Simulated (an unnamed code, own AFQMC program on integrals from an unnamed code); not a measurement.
# GaNS (singlet): quantum Monte Carlo beside coupled cluster at distance Ga1–N3 = 2.392 Å, cc-pVDZ

How near does AFQMC come to the top of the ladder for GaNS (singlet)?

Computed with the unnamed code, Gaussian basis, and an in-house AFQMC program on its integrals; all values are calculated. Level: cc-pVDZ, frozen cores.

The runs, in order: PBE (unrestricted); r2SCAN (unrestricted); PBE0 (unrestricted); B3LYP (unrestricted); wB97M-V (unrestricted); B2PLYP (unrestricted); CCSD(T) on RHF; CCSDT(Q) on RHF; Phaseless AFQMC, CISD trial on RHF; Phaseless AFQMC, single-determinant trial on RHF; Phaseless AFQMC, first-order trial on RHF; UHF; CCSD(T) on UHF; CCSDT(Q) on UHF; Phaseless AFQMC, single-determinant trial on UHF.

8 further runs of the same task are left out: 8 that didn't finish. Runs told in other sessions of the task aren't counted.

### Step 1. The geometry

The geometry derives from a PBE0/def2-TZVP stationary point (not a proven minimum). One bond is set to the value named and the two fragments are kept rigid. No spin-orbit coupling is included. The filled d shell of Ga may be among the frozen orbitals whatever the setting's name suggests.

3 atoms, charge 0, spin multiplicity 1.

Atoms are counted from 1 here; the program's logs count them from 0.

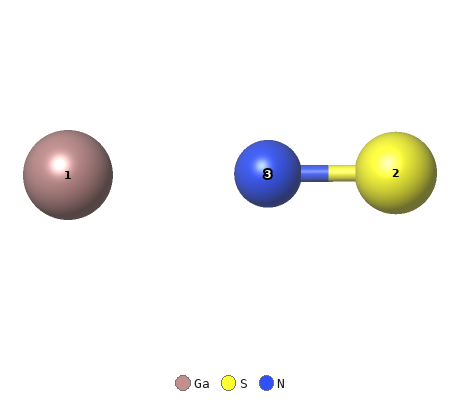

The structure; gallium pink, sulfur yellow, nitrogen blue; atoms are numbered from 1 in the order of the file.

As a file:

```mol
GaNS
  3D, bonds by distance, orders not assigned

  3  1  0  0  0  0  0  0  0  0999 V2000
    0.0000    0.0000    2.1034 Ga  0  0
    0.0000    0.0000   -1.8149 S   0  0
    0.0000    0.0000   -0.2886 N   0  0
  2  3  8  0
M  END
```

### Step 2. PBE (unrestricted)

The input, in.yaml:

```yaml
crystal:
  periodic: [false, false, false]
  atoms:
    - {symbol: Ga, position_ang: [0.000000, 0.000000, 2.103433]}
    - {symbol: S, position_ang: [0.000000, 0.000000, -1.814867]}
    - {symbol: N, position_ang: [0.000000, 0.000000, -0.288567]}
basis:
  gaussian: {orbitals: cc-pVDZ}
magnetization: {spin_polarized: true, initial_magnetization: 0}
hamiltonian: {xc: {name: PBE}}
output: {orbitals: {seedname: orbitals}}
```

On the command line:

```
$ dft run in.yaml --threads 1 --pin off --events-out ev --progress --plain --max-ram 1382MiB
```

Output:

```text
Functional definition: PBE
  name "PBE"
  cite "Perdew, Burke & Ernzerhof, Phys. Rev. Lett. 77, 3865 (1996) doi:10.1103/PhysRevLett.77.3865"
  parent pbe
  parameter kappa = 0.804
  parameter beta = 0.06672455060314922
  exchange = pbe_x(kappa = kappa, mu = beta*pi^2/3)
  correlation = pbe_c(beta = beta)
654 factors; integrals over basis functions are off by at most 1.1e-3 eV
mean field evaluation 1: about -64675.7776 eV, gradient 4.6e1 eV
mean field evaluation 2: about -64540.3853 eV, gradient 1.0e2 eV
mean field evaluation 4: about -64685.9074 eV, gradient 5.8e0 eV
mean field evaluation 8: about -64686.1100 eV, gradient 2.2e0 eV
mean field evaluation 16: about -64686.1353 eV, gradient 4.3e-2 eV
mean field evaluation 32: about -64677.5077 eV, gradient 4.1e1 eV
mean field evaluation 64: about -64686.7193 eV, gradient 9.7e-6 eV
mean field evaluation 96: about -64686.7187 eV, gradient 1.6e-1 eV
mean field evaluation 128: about -64686.1351 eV, gradient 1.8e-2 eV
mean field evaluation 160: about -64686.7193 eV, gradient 8.5e-2 eV
mean field -64686.71925219 eV, -2377.1930862849 hartree, gradient 2.0e-5 eV, S^2 1.002647; 9 other end points of the search recorded, 0 dependent functions left out
reference -64686.71928377 eV, -2377.1930874454 hartree; 27, 27 occupied and 32, 32 virtual orbitals, 654 factors
Total energy: -64686.71928377 eV, -2377.1930874454 hartree
```

Wall time 30 s (1 thread of Arm Neoverse N1, shared host).

From the report: ⟨S²⟩ of the determinant 1.003 (pure singlet: 0.00). The determinant of PBE (⟨S²⟩ 1.00) is far from a pure spin state, so its energy mixes those of several spin states; that is harmless only where they are near-degenerate.

### Step 3. r2SCAN (unrestricted)

in.yaml, as its differences from that of step 2:

```diff
@@ -9,3 +9,2 @@
 magnetization: {spin_polarized: true, initial_magnetization: 0}
-hamiltonian: {xc: {name: PBE}}
-output: {orbitals: {seedname: orbitals}}
+hamiltonian: {xc: {name: r2SCAN}}
```

Same command.

Output, shortened:

```text
Functional definition: r2SCAN
  name "r2SCAN"
  cite "Furness, Kaplan, Ning, Perdew & Sun, J. Phys. Chem. Lett. 11, 8208 (2020) doi:10.1021/acs.jpclett.0c02405"
  cite "Furness, Kaplan, Ning, Perdew & Sun, J. Phys. Chem. Lett. 11, 9248 (2020) doi:10.1021/acs.jpclett.0c03077"
  parent r2scan
[...]
654 factors; integrals over basis functions are off by at most 1.1e-3 eV
[...]
mean field -64698.67060219 eV, -2377.6322902965 hartree, gradient 5.8e-6 eV, S^2 1.005719; 12 other end points of the search recorded, 0 dependent functions left out
reference -64698.67061417 eV, -2377.6322907368 hartree; 27, 27 occupied and 32, 32 virtual orbitals, 654 factors
Total energy: -64698.67061417 eV, -2377.6322907368 hartree
```

It took 82 s on 1 thread of Arm Neoverse N1, shared host.

From the report: ⟨S²⟩ of the determinant 1.006 (pure singlet: 0.00). The determinant of r2SCAN (⟨S²⟩ 1.01) is far from a pure spin state, so its energy mixes those of several spin states; that is harmless only where they are near-degenerate.

### Step 4. PBE0 (unrestricted)

in.yaml, as its differences from that of step 3:

```diff
@@ -9,2 +9,3 @@
 magnetization: {spin_polarized: true, initial_magnetization: 0}
-hamiltonian: {xc: {name: r2SCAN}}
+hamiltonian: {xc: {name: PBE0}}
+output: {orbitals: {seedname: orbitals}}
```

The command is unchanged.

Output, shortened:

```text
Functional definition: PBE0
  name "PBE0"
  cite "Adamo & Barone, J. Chem. Phys. 110, 6158 (1999) doi:10.1063/1.478522"
  cite "Perdew, Burke & Ernzerhof, Phys. Rev. Lett. 77, 3865 (1996) doi:10.1103/PhysRevLett.77.3865"
  parent pbe
[...]
654 factors; integrals over basis functions are off by at most 1.1e-3 eV
[...]
mean field -64688.14429372 eV, -2377.2454555953 hartree, gradient 3.2e-5 eV, S^2 1.005233; 7 other end points of the search recorded, 0 dependent functions left out
reference -64688.14431705 eV, -2377.2454564525 hartree; 27, 27 occupied and 32, 32 virtual orbitals, 654 factors
Total energy: -64688.14431705 eV, -2377.2454564525 hartree
```

It took 24 s on 1 thread of Arm Neoverse N1, shared host.

From the report: ⟨S²⟩ of the determinant 1.005 (pure singlet: 0.00). The determinant of PBE0 (⟨S²⟩ 1.01) is far from a pure spin state, so its energy mixes those of several spin states; that is harmless only where they are near-degenerate.

### Step 5. B3LYP (unrestricted)

in.yaml, as its differences from that of step 4:

```diff
@@ -9,3 +9,2 @@
 magnetization: {spin_polarized: true, initial_magnetization: 0}
-hamiltonian: {xc: {name: PBE0}}
-output: {orbitals: {seedname: orbitals}}
+hamiltonian: {xc: {name: B3LYP}}
```

The command is unchanged.

Output, shortened:

```text
Functional definition: B3LYP
  name "B3LYP"
  cite "Stephens, Devlin, Chabalowski & Frisch, J. Phys. Chem. 98, 11623 (1994) doi:10.1021/j100096a001"
  cite "Becke, Phys. Rev. A 38, 3098 (1988) doi:10.1103/PhysRevA.38.3098"
  cite "Lee, Yang & Parr, Phys. Rev. B 37, 785 (1988) doi:10.1103/PhysRevB.37.785"
  cite "Vosko, Wilk & Nusair, Can. J. Phys. 58, 1200 (1980) doi:10.1139/p80-159"
[...]
654 factors; integrals over basis functions are off by at most 1.1e-3 eV
[...]
mean field -64702.52494356 eV, -2377.7739347293 hartree, gradient 8.0e-6 eV, S^2 1.004314; 11 other end points of the search recorded, 0 dependent functions left out
reference -64702.52514931 eV, -2377.7739422902 hartree; 27, 27 occupied and 32, 32 virtual orbitals, 654 factors
Total energy: -64702.52514931 eV, -2377.7739422902 hartree
```

Wall time 33 s (1 thread of Arm Neoverse N1, shared host).

From the report: ⟨S²⟩ of the determinant 1.004 (pure singlet: 0.00). The determinant of B3LYP (⟨S²⟩ 1.00) is far from a pure spin state, so its energy mixes those of several spin states; that is harmless only where they are near-degenerate.

### Step 6. wB97M-V (unrestricted)

in.yaml, as its differences from that of step 5:

```diff
@@ -9,2 +9,3 @@
 magnetization: {spin_polarized: true, initial_magnetization: 0}
-hamiltonian: {xc: {name: B3LYP}}
+hamiltonian: {xc: {name: wB97M-V}}
+output: {orbitals: {seedname: orbitals}}
```

Same command.

Output, shortened:

```text
Functional definition: wB97M-V
  name "wB97M-V"
  cite "Mardirossian & Head-Gordon, J. Chem. Phys. 144, 214110 (2016) doi:10.1063/1.4952647"
  cite "Becke, J. Chem. Phys. 107, 8554 (1997) doi:10.1063/1.475007"
  cite "Vydrov & Van Voorhis, J. Chem. Phys. 133, 244103 (2010) doi:10.1063/1.3521275"
  # Of w^i u^j: cxij and so on, Table III.
[...]
  gx(w, u) = 1 - cx + cx01*u + cx10*w
  gss(w, u) = css00 + css04*u^4 + css10*w + css20*w^2 + css43*w^4*u^3
  gos(w, u) = cos00 + cos10*w + (cos20 + cos21*u)*w^2 + (cos60 + cos61*u)*w^6
[...]
      + integral(e_c_pw_mod_opposite_spin*gos(b97_w_opposite, b97_u_opposite)) + vv10(b, c)
654 factors; integrals over basis functions are off by at most 1.1e-3 eV
163 factors; integrals over basis functions are off by at most 1.3e-5 eV
[...]
mean field -64696.65590782 eV, -2377.5582516441 hartree, gradient 1.3e-5 eV, S^2 1.002387; 5 other end points of the search recorded, 0 dependent functions left out
reference -64696.65594272 eV, -2377.5582529265 hartree; 27, 27 occupied and 32, 32 virtual orbitals, 654 factors
Total energy: -64696.65594272 eV, -2377.5582529265 hartree
```

Run time: 84 s. Hardware: 1 thread of Arm Neoverse N1, shared host; peak memory 0.28 GiB.

From the report: ⟨S²⟩ of the determinant 1.002 (pure singlet: 0.00). The determinant of wB97M-V (⟨S²⟩ 1.00) is far from a pure spin state, so its energy mixes those of several spin states; that is harmless only where they are near-degenerate.

### Step 7. B2PLYP (unrestricted)

in.yaml, as its differences from that of step 6:

```diff
@@ -9,3 +9,3 @@
 magnetization: {spin_polarized: true, initial_magnetization: 0}
-hamiltonian: {xc: {name: wB97M-V}}
-output: {orbitals: {seedname: orbitals}}
+hamiltonian: {xc: {name: B2PLYP}}
+correlation: {electrons: outside_noble_gas}
```

The command is unchanged.

Output, shortened:

```text
Functional definition: B2PLYP
  name "B2PLYP"
  cite "Grimme, J. Chem. Phys. 124, 034108 (2006) doi:10.1063/1.2148954"
  cite "Becke, Phys. Rev. A 38, 3098 (1988) doi:10.1103/PhysRevA.38.3098"
  cite "Lee, Yang & Parr, Phys. Rev. B 37, 785 (1988) doi:10.1103/PhysRevB.37.785"
[...]
654 factors; integrals over basis functions are off by at most 1.1e-3 eV
[...]
mean field -64681.10893840 eV, -2376.9869110558 hartree, gradient 3.0e-6 eV, S^2 1.011059; 9 other end points of the search recorded, 0 dependent functions left out
20 core orbitals not correlated: weight in the atoms' cores, before any rotation towards them, 0.995 or more for the frozen orbitals, at most 0.004 for the correlated occupied ones
reference -64681.10906734 eV, -2376.9869157944 hartree; 7, 7 occupied and 32, 32 virtual orbitals, 654 factors
second order -11.38031982 eV of doubles, -0.00000000 eV of singles
Total energy: -64684.18175369 eV, -2377.0998349351 hartree
```

Run time: 30 s. Hardware: 1 thread of Arm Neoverse N1, shared host.

From the report: ⟨S²⟩ of the determinant 1.011 (pure singlet: 0.00). The determinant of B2PLYP (⟨S²⟩ 1.01) is far from a pure spin state, so its energy mixes those of several spin states; that is harmless only where they are near-degenerate.

### Step 8. CCSD(T) on RHF

in.yaml, as its differences from that of step 7:

```diff
@@ -8,4 +8,3 @@
   gaussian: {orbitals: cc-pVDZ}
-magnetization: {spin_polarized: true, initial_magnetization: 0}
-hamiltonian: {xc: {name: B2PLYP}}
-correlation: {electrons: outside_noble_gas}
+magnetization: {spin_polarized: false}
+correlation: {method: ccsd_t, electrons: outside_noble_gas, hamiltonian_folder: ham}
```

The command is unchanged.

Output, shortened:

```text
Functional definition: HF
  name "HF"
  cite "Fock, Z. Phys. 61, 126 (1930) doi:10.1007/BF01340294"
  parent pbe
[...]
654 factors; integrals over basis functions are off by at most 1.1e-3 eV
[...]
mean field -64629.66797426 eV, -2375.0964904916 hartree, gradient 4.2e-6 eV, S^2 0.000000; 2 other end points of the search recorded, 0 dependent functions left out; unrestricted orbitals would lower it
[...]
unrestricted determinant -64630.68733210 eV, -2375.1339512012 hartree, S^2 1.0268
20 core orbitals not correlated: weight in the atoms' cores, before any rotation towards them, 0.998 or more for the frozen orbitals, at most 0.001 for the correlated occupied ones
reference -64629.66797426 eV, -2375.0964904916 hartree; 7, 7 occupied and 32, 32 virtual orbitals, 654 factors
second order -9.14378964 eV of doubles, -0.00000000 eV of singles
cycle   1  -9.16710702 eV  change   -2.3e-2 eV  update   1.7e-1
[...]
cycle  15  -9.90576754 eV  change   -5.2e-6 eV  update   1.2e-5
perturbative correction -0.58533214 eV, -0.0215105593 hartree
Total energy: -64640.15907394 eV, -2375.4820312937 hartree
```

Wall time 5.5 s (1 thread of Arm Neoverse N1, shared host).

From the report: correlation -10.4911 eV; T1 0.065; largest double amplitude 0.14.

This run also writes the integrals to the folder ham.

### Step 9. CCSDT(Q) on RHF

in.yaml, as its differences from that of step 8:

```diff
@@ -9,2 +9,2 @@
 magnetization: {spin_polarized: false}
-correlation: {method: ccsd_t, electrons: outside_noble_gas, hamiltonian_folder: ham}
+correlation: {method: ccsdt_q, electrons: outside_noble_gas}
```

Launched as before.

Output, shortened:

```text
Functional definition: HF
  name "HF"
  cite "Fock, Z. Phys. 61, 126 (1930) doi:10.1007/BF01340294"
  parent pbe
[...]
1133 factors; integrals over basis functions are off by at most 2.1e-7 eV
[...]
mean field -64629.66809419 eV, -2375.0964948991 hartree, gradient 4.3e-6 eV, S^2 0.000000; 3 other end points of the search recorded, 0 dependent functions left out; unrestricted orbitals would lower it
unrestricted determinant -64630.68748331 eV, -2375.1339567583 hartree, S^2 1.0268
20 core orbitals not correlated: weight in the atoms' cores, before any rotation towards them, 0.998 or more for the frozen orbitals, at most 0.001 for the correlated occupied ones
reference -64629.66809419 eV, -2375.0964948991 hartree; 7, 7 occupied and 32, 32 virtual orbitals, 1133 factors
second order -9.14383651 eV of doubles, -0.00000000 eV of singles
cycle   1  -9.16713014 eV  change   -2.3e-2 eV  update   1.8e-1
[...]
cycle  36  -10.50850737 eV  change   -1.6e-7 eV  update   9.8e-7
perturbative correction -0.16025433 eV, -0.0058892381 hartree
Total energy: -64640.33685590 eV, -2375.4885646602 hartree
```

Run time: 37 s. Hardware: 1 thread of Arm Neoverse N1, shared host; peak memory 0.27 GiB.

From the report: correlation -10.6688 eV; T1 0.078; largest double amplitude 0.22.

### Step 10. Phaseless AFQMC, CISD trial on RHF

It reads the integrals that the CCSD(T) run on this determinant wrote.

On the command line:

```
$ afqmc ham --method phaseless --trial cisd --walkers 60 --populations 1 --least-time 40 --time-step 0.005 --steps-per-block 50 --equilibration-blocks 28 --max-blocks 300 --target-error 0.00045 --factor-cut 1e-05 --seed 9597 --release-times 0.24,0.51,0.99,1.62,2.4 --release-step 0.03 --release-every 4 --taylor-order 6
```

Output:

```text
orbitals 39  electrons 7 7  factors 291 of 654
reference energy -2375.09649049 Eh
CCSD correlation -0.36403000 Eh in 16 cycles, weight of the determinant in the CISD state 0.7387
energy of the start -2375.460521 Eh
 block  time / (1/Eh)  mean weight  energy / Eh
     1     0.250  0.9998  -2375.452315
     2     0.500  1.0014  -2375.459863
     3     0.750  1.0015  -2375.460578
     4     1.000  0.9998  -2375.464035
     5     1.250  1.0006  -2375.468949
     6     1.500  0.9991  -2375.464258
     7     1.750  1.0004  -2375.474467
     8     2.000  0.9987  -2375.460740
     9     2.250  0.9982  -2375.468199
    10     2.500  0.9993  -2375.470308
    17     4.250  1.0003  -2375.483050
    25     6.250  1.0032  -2375.461328
    33     8.250  1.0032  -2375.471079
    41    10.250  0.9988  -2375.466184
    49    12.250  1.0008  -2375.482612
    57    14.250  1.0009  -2375.482566
    65    16.250  0.9972  -2375.477474
    73    18.250  1.0026  -2375.466645
    81    20.250  0.9973  -2375.497156
    89    22.250  1.0022  -2375.474820
    97    24.250  0.9999  -2375.481182
   105    26.250  1.0001  -2375.467509
   113    28.250  1.0006  -2375.472941
   121    30.250  0.9988  -2375.525730
   129    32.250  1.0003  -2375.516492
   137    34.250  0.9979  -2375.509839
   145    36.250  0.9998  -2375.469590
   153    38.250  0.9991  -2375.471195
   161    40.250  0.9992  -2375.471707
   169    42.250  1.0006  -2375.468579
   177    44.250  1.0009  -2375.473730
   185    46.250  0.9979  -2375.490142
   193    48.250  1.0000  -2375.458567
   201    50.250  0.9977  -2375.478290
   209    52.250  1.0012  -2375.486611
   217    54.250  0.9996  -2375.475553
   225    56.250  1.0020  -2375.497311
   233    58.250  0.9992  -2375.484983
   241    60.250  0.9971  -2375.511523
   249    62.250  1.0021  -2375.488630
   257    64.250  0.9995  -2375.495906
   265    66.250  1.0004  -2375.496894
   273    68.250  0.9981  -2375.494752
   281    70.250  0.9975  -2375.486911
   289    72.250  0.9999  -2375.504533
   297    74.250  1.0015  -2375.492350
   305    76.250  0.9987  -2375.470288
   313    78.250  1.0007  -2375.476091
   321    80.250  1.0009  -2375.479725
blocks merged  error / Eh  count
     1  0.000857  300
     2  0.001070  150
     4  0.001317  75
     8  0.001487  37
    16  0.001831  18
    32  0.002463  9
released: time / (1/Eh)  energy / Eh  error  mean overlap
  0.24  -2375.485007  0.002235  0.9896
  0.51  -2375.485683  0.001646  0.9824
  0.99  -2375.488183  0.001872  0.9832
  1.62  -2375.486478  0.002604  0.9730
  2.40  -2375.482712  0.003162  0.9590
energy -2375.484113 +/- 0.001831 Eh
```

Energy -64640.2157 ± 0.0498 eV. The run doesn't count as converged. Caveats: constraint bias not in the error; error above the target. The error still grows with block length (0.0405 to 0.0670 eV), so the bar may be too small.

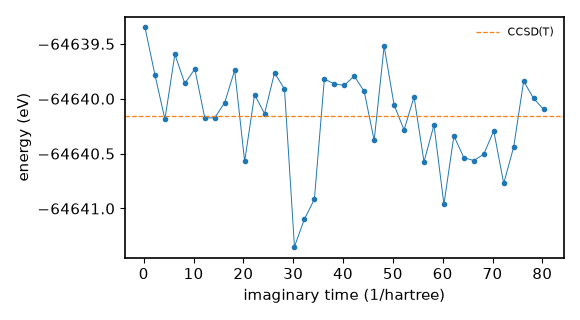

Block energies along the walk.

### Step 11. Phaseless AFQMC, single-determinant trial on RHF

It reads the integrals that the CCSD(T) run on this determinant wrote.

On the command line:

```
$ afqmc ham --method phaseless --trial hf --walkers 120 --populations 1 --least-time 40 --time-step 0.005 --steps-per-block 20 --equilibration-blocks 112 --max-blocks 600 --target-error 0.00135 --factor-cut 1e-05 --seed 4444 --taylor-order 6
```

Output:

```text
orbitals 39  electrons 7 7  factors 291 of 654
reference energy -2375.09649049 Eh
CCSD correlation -0.36403000 Eh in 16 cycles, weight of the determinant in the CISD state 0.7387
energy of the start -2375.096491 Eh
 block  time / (1/Eh)  mean weight  energy / Eh
     1     0.100  1.0010  -2375.166911
     2     0.200  1.0017  -2375.232981
     3     0.300  1.0037  -2375.279392
     4     0.400  1.0012  -2375.309843
     5     0.500  1.0020  -2375.324523
     6     0.600  1.0029  -2375.361523
     7     0.700  1.0008  -2375.380073
     8     0.800  1.0029  -2375.390767
     9     0.900  1.0005  -2375.403950
    10     1.000  1.0019  -2375.378986
    18     1.800  0.9998  -2375.426929
    35     3.500  1.0008  -2375.418792
    52     5.200  1.0011  -2375.468784
    69     6.900  1.0007  -2375.494939
    86     8.600  1.0010  -2375.515492
   103    10.300  0.9953  -2375.512177
   120    12.000  0.9994  -2375.519835
   137    13.700  0.9988  -2375.547625
   154    15.400  1.0013  -2375.489908
   171    17.100  0.9992  -2375.501360
   188    18.800  1.0046  -2375.458253
   205    20.500  1.0023  -2375.459150
   222    22.200  1.0013  -2375.515375
   239    23.900  1.0020  -2375.474422
   256    25.600  1.0018  -2375.451368
   273    27.300  1.0014  -2375.459101
   290    29.000  1.0017  -2375.449839
   307    30.700  1.0010  -2375.477765
   324    32.400  1.0016  -2375.490518
   341    34.100  0.9991  -2375.475903
   358    35.800  0.9984  -2375.539943
   375    37.500  1.0000  -2375.604271
   392    39.200  0.9978  -2375.456641
   409    40.900  1.0025  -2375.450487
   426    42.600  1.0025  -2375.480796
   443    44.300  0.9987  -2375.519587
   460    46.000  1.0006  -2375.474733
   477    47.700  1.0000  -2375.476803
   494    49.400  0.9981  -2375.467522
   511    51.100  1.0020  -2375.540895
   528    52.800  0.9975  -2375.491955
   545    54.500  1.0003  -2375.486019
   562    56.200  0.9995  -2375.637587
   579    57.900  1.0016  -2375.506955
   596    59.600  0.9991  -2375.462580
   613    61.300  0.9991  -2375.466072
   630    63.000  0.9969  -2375.490104
   647    64.700  0.9962  -2375.468471
   664    66.400  1.0025  -2375.443684
   681    68.100  0.9987  -2375.505749
   698    69.800  1.0019  -2375.491639
blocks merged  error / Eh  count
     1  0.001627  600
     2  0.002160  300
     4  0.002866  150
     8  0.003644  75
    16  0.004708  37
    32  0.005141  18
    64  0.005437  9
energy -2375.492259 +/- 0.005141 Eh
```

Energy -64640.4374 ± 0.1399 eV. The run doesn't count as converged. Caveats: constraint bias not in the error; error above the target.

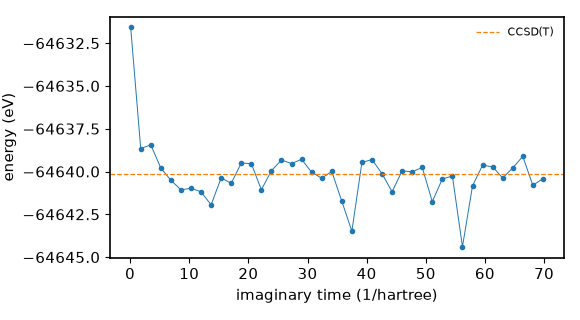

Block energies along the walk.

(Part 1 of 2 ends here.)
